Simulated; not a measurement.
# BaLiF3 (Pm-3m): H_i (bond centre, by F), q = 0, part 2 of 2

Wanted: the geometry of H_i (bond centre, by F) at charge 0 in BaLiF3 (Pm-3m), and the states that it brings. We take a cell of 80 host atoms with 1 H put in.

Plane-wave PAW DFT, PBEsol; relaxation and single points of a defect supercell.

So far: The starting structure; Geometry, PBEsol.

### 2. Geometry, PBEsol (continued)

Level of this step: plane-wave PAW DFT, PBEsol; relaxation of all atoms of a defect supercell.

The steps of the relaxation:

```
step  energy less that of the first step (eV)  largest force component (eV/Å)
   1                                   0.0000                         13.9661
   2                                  -1.9594                          8.0618
   3                                  -3.2011                          4.0919
   4                                  -4.2471                          3.1453
   5                                  -4.8965                          1.3928
   6                                  -4.9128                          2.3670
   7                                  -5.1979                          0.6001
   8                                  -5.3807                          0.6211
   9                                  -5.5732                          0.3592
  10                                  -5.7532                          0.2332
  11                                  -5.8716                          0.1227
  12                                  -5.9145                          0.0452
  13                                  -5.9173                          0.0395
  14                                  -5.9168                          0.0535
  15                                  -5.9182                          0.0203
  16                                  -5.9198                          0.0083
  17                                  -5.9203                          0.0404
  18                                  -5.9208                          0.0161
  19                                  -5.9210                          0.0097
  20                                  -5.9211                          0.0082
```

Relaxation step 14 was tried and not accepted.

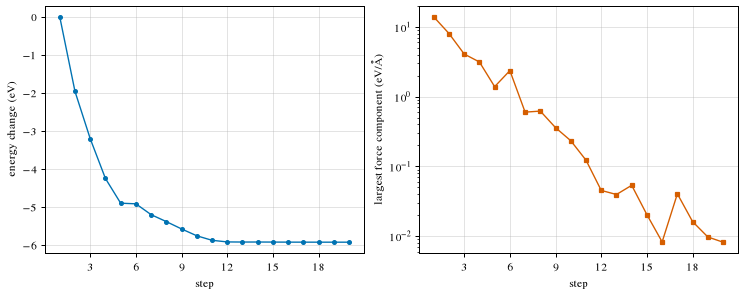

Energy and largest force along the relaxation.

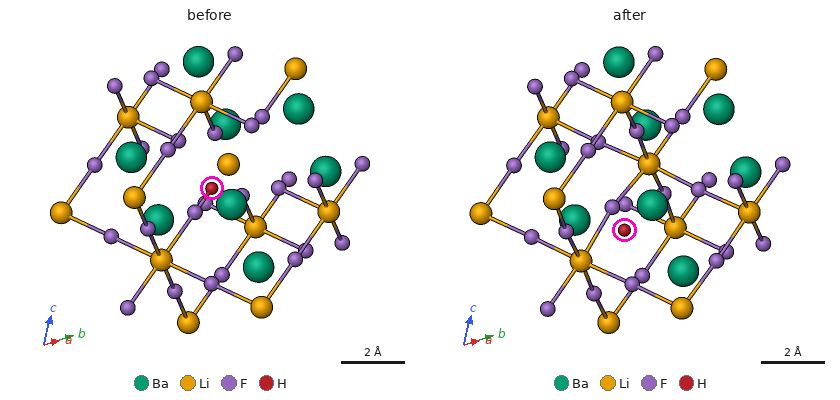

Before and after: the atoms that start within 5 Å of the centre. H81, which moves most, is ringed if it is among them.

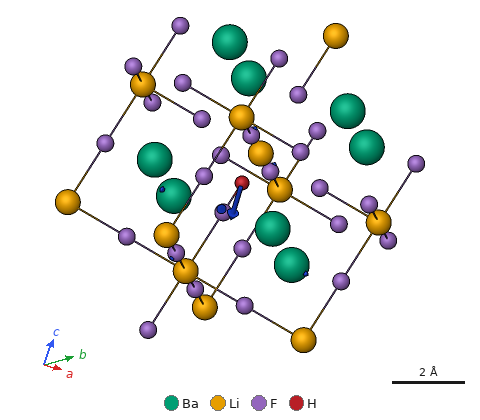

Displacements in the relaxation from the typed sites near the centre, scaled, the mean shift taken out; the longest in the cell stands for 1.49 Å.

The atoms that moved most (Å, from the sites as typed, ahead of the random displacement, the mean shift of all atoms taken out):

```
atom      dx      dy      dz  length
 H81  -0.914  -1.178   0.003   1.491
 F55   0.004   0.388  -0.004   0.388
Ba71   0.004  -0.068   0.163   0.177
Ba12   0.006  -0.065  -0.162   0.174
 F49   0.109   0.037   0.002   0.116
 F40   0.113   0.017  -0.004   0.115
 F60  -0.088   0.036   0.000   0.095
 F59  -0.054   0.023   0.002   0.059
```

The largest force component ends at 0.0082 eV/Å, within the tolerance of 0.02 eV/Å. The energy fell by 5.92 eV, counted from the randomly displaced start.

Neighbours of H81 at the end:

```
atom  distance (Å)
 F55         1.568
 F40         2.164
 F59         2.249
Li14         2.294
Ba71         2.310
Ba12         2.313
Li53         2.395
 F36         2.773
```

### 3. Single point

Defect states can disperse in a cell of this size, so the energy is taken again at a 2×2×2 shifted mesh, on the relaxed structure. This run also reports how far each state near the gap is spread, and the spin density at the nuclei.

The sampling is now a 2×2×2 shifted mesh.

Contents of q0_M1.point/input.yaml:

```yaml
crystal:
  checkpoint: "../q0_M1.relax.run"
  host: checkpoint
basis:
  ecutwfc: 420
  xc_grid: 2
hamiltonian:
  xc: pbesol
kpoints:
  mp_grid: { grid: [2, 2, 2], shift: [0.5, 0.5, 0.5] }
magnetization:
  spin_polarized: true
  initial_magnetization: 1
  spin_locking: { lock_magnetization: hard }
scf:
  occupations: { method: fermi_dirac, width: 0.01 }
  max_iter: 80
output:
  forces: true
  eigenvalues: true
  charged_corrections:
    epsilon: 2.69
    static_epsilon: 15.66
    defect_position: [0.4375, 0.3125, 0.8125]
  eigenstates: { localisation: true }
  populations: true
  efg: {}
  band_densities: [{ bands: [v1, v1] }, { bands: [c1, c1] }]
  write_density: true
  write_potential: true
  volumetric_format: npy
  elf: true
checkpoint:
  read: "../q0_M1.relax.run"
  write: "../q0_M1.point.run"
  compress: false
  write_wavefunctions: false
  write_every: 100000
```

Command:

```console
> dft run input.yaml --threads 4 --pin off --max-ram 7536MiB --backend cpu --events-out ev --progress --plain --runs-dir out
```

Numbers of over 12 decimals in the logs are rounded to 6 here.

What it wrote:

```text
[...]
crystal.checkpoint: the structure is that of <dir>, a `relax` run, at its step 20: its result, under pbesol at a charge of 0 e; 81 atoms read, 0 with a starting moment; crystal.structure_sha256 for this input is
Ba: output.efg is read without spin–orbit coupling, which moves field gradients at and beside such atoms by some per cent and up to a factor of two; PAW files take it under magnetization.noncollinear and magnetization.spin_orbit
[...]
Crystal: 81 atoms, lattice volume = 992.541 Å³
Basis set: ecut = 420 eV, 19579 PW (Γ), exchange–correlation on 150×150×150 points (8 copies of the dense FFT grid, shifted against one another)
Bands: 354, of which v1, the nominal top of the filled ones, is band 273 counted from 1 (272 counted from 0)
Symmetry: 1 space group operations
[...]
k-points: 4 of 8 (time reversal used)
[...]
Stability of the state it starts from, as read at its close in the collinear treatment: not read negative (Ritz values of 1 − χ₀K, real part plus size of imaginary part, from 0.95 to 0.97, by its mixing steps under no symmetry); [...]
Starting moments: Σ|m| = 1 μB on 81 of 81 sites; this step starts from the density that it was given
[...]
iter 1 solved again at ethr=2.74e-7 eV; its pass at ethr=3.10e-3 eV (dr2=1.49e-3 eV) is discarded
SCF iter   1: F=—  HF=-135631.047444 eV  |F-HF|=—  |Δ(HF+E_count)|=         —  Δρ=3.42e-4 (↑3.25e-4 ↓3.42e-4)  dr2=2.73e-3  dr2_m=2.99e-5  M=1.000 μB ∫|m|=1.038 μB  β_m=0.30  ethr=2.74e-7  ⟨swp⟩=8.5  Hψ=20813  notcnv=0  defer=8
eigensolver tolerance schedule calibrated: the retry pair's looser diagonalisation under-reported the residual by θ = 0.45 (0.11/decade); [...]
[...]
SCF iter   2: F=—  HF=-135631.046843 eV  |F-HF|=—  |Δ(HF+E_count)|=   6.01e-4  Δρ=1.79e-4 (↑1.70e-4 ↓1.79e-4)  dr2=6.48e-4  dr2_m=1.57e-5  M=1.000 μB ∫|m|=1.038 μB  β_m=0.42  ethr=2.74e-7  ⟨swp⟩=2.0  Hψ=4090  notcnv=0  defer=8
[...]
SCF iter   7: F=-135631.047891 eV  HF=-135631.047891 eV  |F-HF|=1.56e-8  |Δ(HF+E_count)|=   2.74e-8  Δρ=9.41e-7 (↑8.90e-7 ↓9.41e-7)  dr2=2.25e-8  dr2_m=8.64e-11  M=1.000 μB ∫|m|=1.038 μB  ethr=1.46e-11  ⟨swp⟩=7.0  Hψ=15346  notcnv=0
SCF 1 converged in 7 iterations: F = -135631.047891 eV  dr2 = 2.25e-8
[...]
SCF converged after 7 iterations
[...]
Magnetization: 1.0000 μB (273.0000 up, 272.0000 down)
Absolute magnetization: 1.0392 μB (∫|ρ↑−ρ↓|, with the PAW one-centre terms)
[...]
Per-site moments (μB) at R_I (Å): [(8.264325288291363e-5, 1.142268), (2.830537972689637e-5, 1.126081), (2.5518801607094148e-6, 0.813789), [... 78 left out ...]
Free energy (F): -135631.047891 eV
[...]
Internal energy: -135631.047891 eV  (E = F + TS)
E sigma→0 (E₀):  -135631.047891 eV
Fermi energy:    8.991296 (↑ 9.943902, ↓ 7.519544) eV
[...]
--- Forces (eV/Å), atoms counted from 1 ---
  atom   1  Ba     0.00159501    -0.00142686     0.00213111
  atom   2  Ba     0.00052510    -0.00004308     0.00311118
  [... 5 atoms left out ...]
  atom   8  F      0.00410657     0.00261481    -0.00456945
  [... 5 atoms left out ...]
  atom  14  Li    -0.00754498     0.00122192     0.00075171
  [... 11 atoms left out ...]
  atom  26  F     -0.00132618    -0.00238731    -0.00105136
  [... 13 atoms left out ...]
  atom  40  F      0.01077319    -0.00791789     0.00190950
  [... 8 atoms left out ...]
  atom  49  F     -0.00540976    -0.00109444    -0.00180334
  [... 2 atoms left out ...]
  atom  52  Ba     0.00286121    -0.00642128    -0.00731228
  atom  53  Li     0.00328354    -0.00059986     0.00038751
  [... 1 atom left out ...]
  atom  55  F      0.00037615     0.01979582     0.00073856
  [... 21 atoms left out ...]
  atom  77  F      0.00750334     0.00298805     0.00644031
  [... 3 atoms left out ...]
  atom  81  H     -0.00194848    -0.03145075    -0.00471717
  max |Σ_I F_I| component: 2.45e-5 eV/Å
--- PAW observables at the nuclei: V_zz in 10²¹ V/m², potentials from the cell's mean, atoms counted from 1 ---
  [... 14 lines on atoms farther from the defect left out ...]
  atom   8  F  V_zz =    -0.793520   η = 0.2858   by run symmetry: allowed
            electrostatic potential = -740.676867 V   contact ρ = 3108.960009 e/Å³   contact ρ_s (e/Å³): all electrons -0.001947, valence -0.001829
  [... 10 lines on atoms farther from the defect left out ...]
  atom  14  Li V_zz =    +0.053750   η = 0.1297   by run symmetry: allowed
[...]
atom  26  F  V_zz =    -0.863486   η = 0.4326   by run symmetry: allowed
[...]
atom  40  F  V_zz =    -0.808195   η = 0.6553   by run symmetry: allowed
[...]
atom  49  F  V_zz =    -0.985623   η = 0.5721   by run symmetry: allowed
[...]
atom  52  Ba V_zz =    -5.407009   η = 0.0629   by run symmetry: allowed
[...]
atom  53  Li V_zz =    +0.047208   η = 0.3367   by run symmetry: allowed
[...]
atom  55  F  V_zz =    +5.226130   η = 0.1295   by run symmetry: allowed
[...]
atom  77  F  V_zz =    -0.791077   η = 0.2829   by run symmetry: allowed
[...]
atom  81  H  V_zz =    +0.530441   η = 0.1972   by run symmetry: allowed
[...]
--- Band table (eV; the first three rows and the last of 8) ---
[...]
[... further k-points left out ...]
--- Löwdin populations: 81 sites ---
  site symbol       q [e]    m [muB]
     0     Ba      8.1571     0.0003
     1     Ba      8.1538     0.0000
  [... 5 atoms left out ...]
     7      F      7.7458     0.0003
  [... 5 atoms left out ...]
    13     Li      2.2994     0.0006
  [... 11 atoms left out ...]
    25      F      7.7465     0.0000
  [... 13 atoms left out ...]
    39      F      7.7305     0.0296
  [... 8 atoms left out ...]
    48      F      7.7467     0.0007
  [... 2 atoms left out ...]
    51     Ba      8.1541     0.0016
    52     Li      2.3001     0.0005
  [... 1 atom left out ...]
    54      F      7.6501     0.1335
  [... 21 atoms left out ...]
    76      F      7.7458     0.0004
  [... 3 atoms left out ...]
    80      H      1.1178     0.6760
  spilling = 0.008909 (of n_electrons = 545.000000)
--- Band densities, each state counted as filled ---
  window                                       electrons  max residual (eV)  cut levels
  bands: [v1, v1]                    1.000000 + 1.000000             2.2e-4           0
  bands: [c1, c1]                    1.000000 + 1.000000             1.6e-4           0
```

The job ended after 4.4 min (4 threads of Arm Neoverse V2, shared host; peak memory 5.7 GiB; 17 min of CPU time).

Under PBEsol at a 2×2×2 shifted mesh the largest force component on this structure is 0.03 eV/Å.

States next to the filling edge at the first k-point, on the run's own zero (eigenstates.tsv). The participation number counts the atoms that a state is spread over, of 81; bands count from 0.

```
spin  band  energy (eV)  occupation  participation  largest share on  share
down   266        4.935        1.00           36.3               F59   0.06
down   267        4.951        1.00           32.6               F49   0.08
down   268        4.966        1.00           35.3               F45   0.06
down   269        4.982        1.00           19.3               F35   0.10
down   270        5.047        1.00           47.1               F40   0.04
down   271        5.053        1.00           39.5               F60   0.06
down   272        9.978        0.00            3.2               H81   0.53
down   273       11.886        0.00           44.5              Ba31   0.04
down   274       12.059        0.00           43.9               Ba1   0.04
down   275       13.081        0.00           39.5              Ba62   0.05
down   276       13.097        0.00           38.9              Ba62   0.06
  up   267        4.945        1.00           33.1               F49   0.07
  up   268        4.956        1.00           37.6               F36   0.06
  up   269        4.971        1.00           29.5               F59   0.08
  up   270        5.041        1.00           48.8               F60   0.03
  up   271        5.044        1.00           46.1               F59   0.04
  up   272        7.957        1.00            3.1               H81   0.52
  up   273       11.883        0.00           44.5              Ba31   0.04
  up   274       12.011        0.00           43.5               Ba1   0.05
  up   275       13.070        0.00           37.2              Ba62   0.07
  up   276       13.086        0.00           40.1              Ba11   0.05
  up   277       13.192        0.00           42.3              Ba12   0.05
```

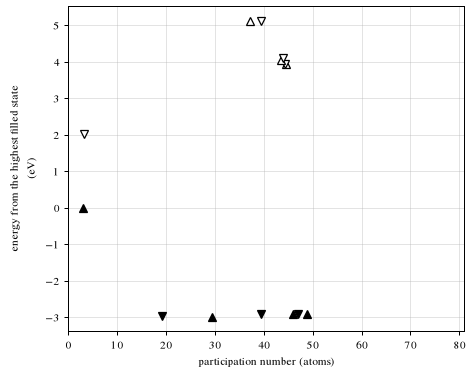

States next to the filling edge at the first k-point: energy against spread. Filled marks are occupied, open marks empty; triangles up and down are the spins.

Under PBEsol at the first k-point of a 2×2×2 shifted mesh, the highest filled state is spin up, spread over 3 of 81 atoms, and the lowest empty one, 2.02 eV above it, is spin down, spread over 3 of 81 atoms.

Löwdin populations of the atoms near the centre, and their excess over far atoms of the same element, which can also hold differences between inequivalent host sites (the log counts sites from 0):

```
atom  distance from the centre (Å)  electrons  excess
Li14                          1.04      2.299  -0.007
 F55                          1.06      7.650  -0.096
 H81                          1.48      1.118       -
 F77                          2.21      7.746   0.000
  F8                          2.21      7.746   0.000
 F40                          2.25      7.730  -0.016
 F49                          2.30      7.747   0.000
Li53                          2.98      2.300  -0.006
```

The largest moments in the atoms' spheres: H81 0.39, F55 0.13, F40 0.03, Ba71 0.03, Ba12 0.03, F59 0.03 μB.

Isotropic hyperfine couplings from the contact spin densities (Fermi contact term with core polarisation, no dipolar part), the largest:

```
atom  isotope  distance from the centre (Å)  contact spin density (e/Å³)  A (MHz)
 H81       1H                          1.48                         1.74   1149.9
 F55      19F                          1.06                         1.64   1023.2
 F40      19F                          2.25                        0.331    206.2
Ba71    137Ba                          3.12                         2.11    156.4
Ba12    137Ba                          3.11                         2.08    154.0
 F59      19F                          3.59                        0.234    146.0
 F65      19F                          5.67                       0.0361     22.5
 F15      19F                          5.67                       0.0351     21.9
 F36      19F                          4.06                       0.0147      9.2
Ba41    137Ba                          3.02                        0.106      7.8
```

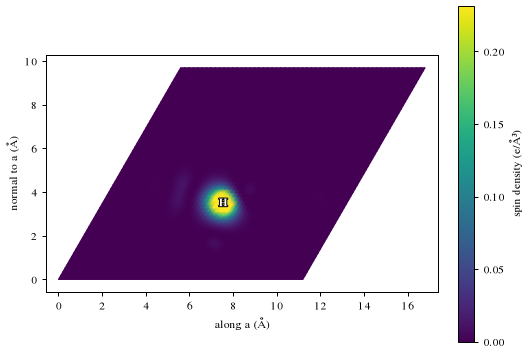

Spin density in the ac plane at fractional y = 0.313, through the centre, with atoms of H within 0.45 Å of it.

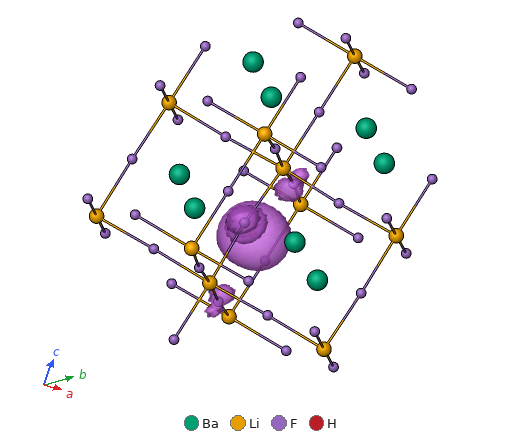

Surface of spin density = 0.034 e/Å³, which holds about 70 % of the integral of its size. Atoms within 5.5 Å of the centre are drawn.

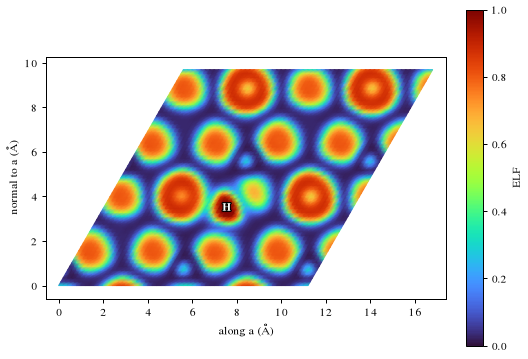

ELF in the ac plane at fractional y = 0.313, through the centre, with atoms of H within 0.45 Å of it. It is the smooth field of the valence electrons, not physical close to the nuclei.

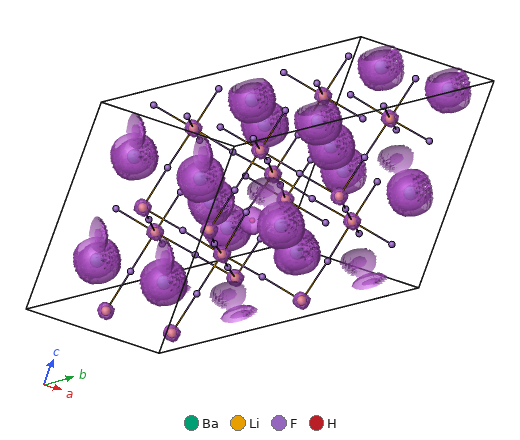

Surface of ELF = 0.85.

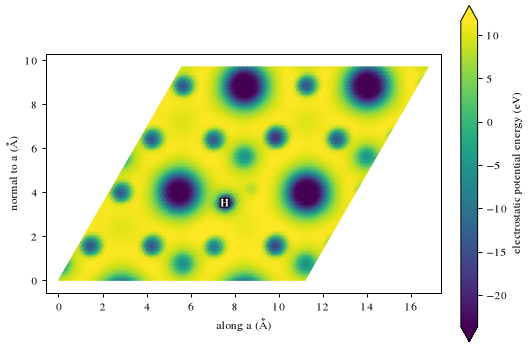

Electrostatic potential energy in the ac plane at fractional y = 0.313, through the centre, with atoms of H within 0.45 Å of it. With pseudopotentials it is smooth inside the atoms' cores, unlike the true potential.

From the caveats of place-levels on the PBEsol run of this state at a 2×2×2 shifted mesh, each cut to its opening words:

- charge 0 (1 μB): its displacements don't fall off away from the defect: farther atoms stand 0.027 Å off the host's places

### 4. Results

```json
{"charge": "0", "total moment": "1.00 μB, locked in the input", "energy gained in the first finished relaxation of this state as set up": "5.92 eV, from the start as set up", "largest displacement from the places given at the start": "1.49 Å", "neighbours of H81": "F 1.57, F 2.16, F 2.25, Li 2.29, Ba 2.31, Ba 2.31 Å", "highest filled state at the first k-point": "spin up, spread over 3 of 81 atoms", "lowest empty state at the first k-point": "2.02 eV above it, spin down, spread over 3 of 81 atoms", "largest moment in an atom's sphere": "0.39 μB on H81", "largest contact hyperfine coupling": "1150 MHz (1H, H81)"}
```

What this shows: At charge 0 the cell relaxes by 5.92 eV from its start (a figure that depends in part on that start) in its first finished relaxation; after the last one (PBEsol) atoms stand up to 1.49 Å from the places given at the start; at the first k-point the highest filled state is spread over 3 of 81 atoms and the lowest empty one lies 2.02 eV above it. place-levels (PBEsol) holds charge 0 at 1 μB, and puts (+1/0) at 5.75 eV (no change of the lowest state) and (0/−1) at 4.29 eV (no change of the lowest state) above the valence top, with a gap of 6.62 eV. The energy fell by 5.921 eV from the randomly displaced start; against the sites as typed, H81 ends farthest off, by 1.49 Å, once the mean shift is taken out. H81 ends 1.48 Å from where it was put, so the defect's name tells the start alone. What this leaves open: PBEsol makes the gap too small and tends to spread out bound carriers; spin–orbit coupling, which can matter with heavy atoms, is left out.

[Logs are printed without paths, hosts, clocks, repeated set-up lines and the standing remarks that a program may print on its own settings, such as how far it seeks lower states.]

[Hosts, paths, dates, database ids (printed as entryN), source tags and the programs' standing remarks are cut or masked in the printed files.]

[A defect's name tells the site on which it was built; relaxed atoms can leave that site.]

[For some hosts the program warned that the k-mesh of the response run may be too coarse for force constants and the static dielectric constant; such warnings are not shown here.]
